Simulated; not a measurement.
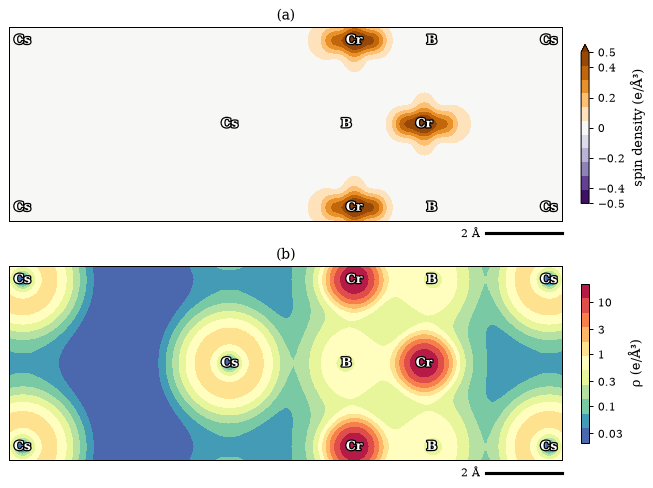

The picture shows: CsCrB. (a) spin density (up minus down); (b) valence pseudo-density on the (110) plane of the conventional cell.

Space group P4/nmm; a structure generated by program, which may or may not match a known phase; spin-polarised.

These are results of DFT PBE, scalar-relativistic, plane waves, PAW, not measurements.

Core electrons are frozen (PAW), and the valence fields are smoothed inside the atomic spheres.

```yaml
crystal:
  lattice:
    - [3.08256, 0.00000, 0.00000]
    - [0.00000, 3.08256, 0.00000]
    - [0.00000, 0.00000, 13.74648]
  atoms:
    - { symbol: Cs, position: [0.00000, 0.50000, 0.30313] }
    - { symbol: Cs, position: [0.50000, 0.00000, 0.69687] }
    - { symbol: Cr, position: [0.00000, 0.50000, 0.93369] }
    - { symbol: Cr, position: [0.50000, 0.00000, 0.06631] }
    - { symbol: B, position: [0.50000, 0.00000, 0.91882] }
    - { symbol: B, position: [0.00000, 0.50000, 0.08118] }
```

### Describe what can be read from this map.

- The plane passes through Cs, Cr and B nuclei.
- Cr–B (2.03 Å): the density is about 0.68 e/Å³ at the midpoint.
- Cs–B (3.05 Å): ρ at the midpoint is about 0.15 e/Å³.
- Cr–B (2.19 Å): the density is about 0.48 e/Å³ at the midpoint.
- Between the atoms the lowest density in this plane is 0.01 e/Å³.
- The spin density sits on Cr: +0.3 μB (×2) in one cell of 6 atoms: parallel moments (a ferromagnetic arrangement) in this solution. The cell of the calculation (6 atoms) carries 0.5 μB of net spin moment.

Run time: the PBE cell relaxation behind this (6 atoms in its input) needed 6.6 min on one thread of Intel Xeon Platinum 8175M (Skylake/Cascade Lake), with a peak memory of 0.84 GiB. The command was `dft run input.yaml --threads 1 --pin off --max-ram 2560MiB --backend cpu --events-out ev --progress --plain --runs-dir out`. The host was shared with other jobs. The program was a development build.
